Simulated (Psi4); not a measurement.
# C2H3N (isocyanomethane): wB97M-V/def2-SVPD

Aim: the vertical ionisation energy of C2H3N (isocyanomethane) at wB97M-V/def2-SVPD, from 2 runs. 

Program for the calculation: Psi4 1.11.

2 further runs of the same task are left out: 2 set aside as unsound or not needed.

**Experimental background.**

From NIST CCCBDB, for the gas: dipole moment 3.85 D.

The results are compared with them further down.

### 1 The molecule

C2H3N has 6 atoms, charge 0, and is taken as a singlet. As SMILES, `[C-]#[N+]C`. The shape is that of a PBE0-D4/def2-TZVP optimisation.

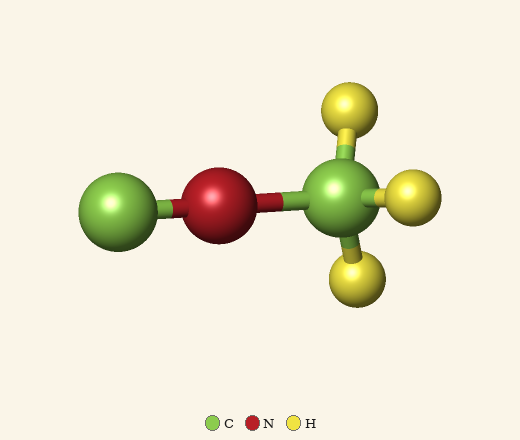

Viewed from a chosen angle; carbon green, nitrogen red, hydrogen yellow.

### 2 The energy at wB97M-V/def2-SVPD

The input, c2h3n.xyz:

```xyz
6
C2H3N
C      0.799440    -1.723200     0.884040
N      0.355210    -0.765800     0.392860
C     -0.182520     0.393390    -0.201820
H     -1.130780     0.156250    -0.686030
H      0.510850     0.783150    -0.948300
H     -0.352210     1.156210     0.559240
```

The input, c2h3n.py:

```python
import psi4

psi4.set_memory('2200 MB')
psi4.set_num_threads(1)
psi4.set_output_file('run.log', False)

with open('c2h3n.xyz') as f:
    atoms = ''.join(f.readlines()[2:])
geom = psi4.geometry('0 1\n' + atoms + 'symmetry c1\nno_reorient\nno_com')

psi4.set_options({
    'basis': 'def2-SVPD',
    'reference': 'rks',
    'puream': True,
    'e_convergence': 1e-09,
    'd_convergence': 1e-08,
    'scf_type': 'pk',
    'dft_radial_points': 99,
    'dft_spherical_points': 590,
})

e, wfn = psi4.energy("WB97M-V", molecule=geom, return_wfn=True)
print(f'WB97M-V energy: {e:.10f} Eh')
```

Run with:

```console
$ python c2h3n.py
```

run.log:

```text
[...]
  Running in c1 symmetry.
[...]
  Nuclear repulsion =   60.351596915026491
[...]
  Multiplicity = 1
[...]
  Nalpha       = 11
  Nbeta        = 11
[...]
    Number of basis functions: 84
[...]
   @RKS iter   1:  -132.50247667665468   -6.68402e-01   4.05214e-03 ADIIS/DIIS
[...]
   @RKS iter  10:  -132.56801335288694   -2.21121e-11   6.06095e-09 DIIS
[...]
    Orbital Energies [Eh]
    ---------------------
    Doubly Occupied:
       1A    -14.556711     2A    -10.433461     3A    -10.393634
       4A     -1.077930     5A     -0.892746     6A     -0.666742
       7A     -0.589719     8A     -0.589716     9A     -0.444369
      10A     -0.444366    11A     -0.407888
[...]
  @RKS Final Energy:  -132.56801335288694
   => Energetics <=
    Nuclear Repulsion Energy =             60.3515969150264908
    One-Electron Energy =                -296.6303732142479248
    Two-Electron Energy =                 116.7979676677767458
    DFT Exchange-Correlation Energy =     -13.1763215439336072
    Empirical Dispersion Energy =           0.0000000000000000
    VV10 Nonlocal Energy =                  0.0891168224913555
    Total Energy =                       -132.5680133528869362
[...]
 Multipole Moments:
 ------------------------------------------------------------------------------------
     Multipole            Electronic (a.u.)      Nuclear  (a.u.)        Total (a.u.)
 ------------------------------------------------------------------------------------
 L = 1.  Multiply by 2.5417464519 to convert [e a0] to [Debye]
 Dipole X            :        -10.4316639            9.8565280           -0.5751359
 Dipole Y            :         22.4875292          -21.2477971            1.2397321
 Dipole Z            :        -11.5364222           10.9004127           -0.6360095
 Magnitude           :                                                    1.5073902
[...]
```

Standard output:

```text
WB97M-V energy: -132.5680133529 Eh
```

It took 3.1 min on 1 thread of Intel Xeon at 2.50GHz (Skylake/Cascade Lake), shared host; peak memory 1.4 GiB.

### 3 The doublet cation

c2h3n.xyz is that of step 2.

The input, job.py:

```python
import psi4

psi4.set_memory('2200 MB')
psi4.set_num_threads(1)
psi4.set_output_file('output.dat', False)

with open('c2h3n.xyz') as f:
    atoms = ''.join(f.readlines()[2:])
mol = psi4.geometry('1 2\n' + atoms + 'symmetry c1')

psi4.set_options({
    'reference': 'uks',
    'puream': True,
    'e_convergence': 1e-09,
    'd_convergence': 1e-08,
    'scf_type': 'pk',
    'dft_radial_points': 99,
    'dft_spherical_points': 590,
    'maxiter': 100,
})

energy_value, wavefunction = psi4.energy('wb97m-v/def2-SVPD', return_wfn=True)
print(f'wb97m-v/def2-SVPD energy: {energy_value:.10f} Eh')
```

Run with:

```console
$ python job.py
```

output.dat:

```text
[...]
  Running in c1 symmetry.
[...]
  Nuclear repulsion =   60.351596915026484
[...]
  Multiplicity = 2
[...]
  Nalpha       = 11
  Nbeta        = 10
[...]
    Number of basis functions: 84
[...]
   @UKS iter   1:  -132.06537192577994   -2.31297e-01   4.64044e-03 DIIS/ADIIS
[...]
   @UKS iter  12:  -132.14913736264526   -2.72280e-11   7.93119e-09 DIIS
[...]
   @S^2 Observed:                7.829577012E-01
[...]
    Orbital Energies [Eh]
    ---------------------
    Alpha Occupied:
       1A    -14.901734     2A    -10.810043     3A    -10.649500
       4A     -1.389497     5A     -1.159790     6A     -0.908569
       7A     -0.842498     8A     -0.842497     9A     -0.837124
      10A     -0.722252    11A     -0.722248
    Alpha Virtual:
      12A     -0.209890    13A     -0.209890    14A     -0.110977
      15A     -0.056314    16A     -0.025680    17A     -0.006004
      18A     -0.006001    19A      0.017665    20A      0.017667
      21A      0.033609    22A      0.090903    23A      0.090905
      24A      0.098694    25A      0.114035    26A      0.114037
[...]
  @UKS Final Energy:  -132.14913736264526
   => Energetics <=
    Nuclear Repulsion Energy =             60.3515969150264837
    One-Electron Energy =                -290.2073102476297777
    Two-Electron Energy =                 110.6269789775721790
    DFT Exchange-Correlation Energy =     -13.0064756438955733
    Empirical Dispersion Energy =           0.0000000000000000
    VV10 Nonlocal Energy =                  0.0860726362814315
    Total Energy =                       -132.1491373626452628
[...]
 Multipole Moments:
 ------------------------------------------------------------------------------------
     Multipole            Electronic (a.u.)      Nuclear  (a.u.)        Total (a.u.)
 ------------------------------------------------------------------------------------
 L = 1.  Multiply by 2.5417464519 to convert [e a0] to [Debye]
 Dipole X            :          1.7829071           -1.6928737            0.0900334
 Dipole Y            :         -3.8432610            3.6493015           -0.1939594
 Dipole Z            :          1.9716665           -1.8721552            0.0995113
 Magnitude           :                                                    0.2358575
[...]
```

Standard output:

```text
wb97m-v/def2-SVPD energy: -132.1491373626 Eh
```

Run time: 3.8 min. Hardware: 1 thread of Intel Xeon at 2.50GHz (Skylake/Cascade Lake), shared host; peak memory 1.4 GiB.

### 4 Outcome

At wB97M-V/def2-SVPD:

| quantity | value |
| --- | --- |
| singlet C2H3N: total energy | -132.56801 Eh |
| singlet C2H3N: dipole moment | 3.83 D |
| singlet C2H3N: HOMO energy | -11.10 eV |
| singlet C2H3N: LUMO energy | 1.46 eV |
| singlet C2H3N: HOMO–LUMO gap | 12.56 eV |
| doublet cation: total energy | -132.14914 Eh |
| doublet cation: HOMO energy (highest over α and β) | -19.41 eV |
| doublet cation: LUMO energy (lowest over α and β) | -11.53 eV |
| doublet cation: ⟨S²⟩ | 0.783 |
| vertical ionisation energy (to the doublet cation) | 11.398 eV |

What this shows: The vertical ionisation energy comes to 11.40 eV (1100 kJ/mol). −ε(HOMO) before ionisation, 11.10 eV, is 0.30 eV below this ionisation energy. At wB97M-V/def2-SVPD: Experiment gives 3.85 D for the dipole moment (NIST CCCBDB), so the computed value is 0.02 D (0.5 %) too low.
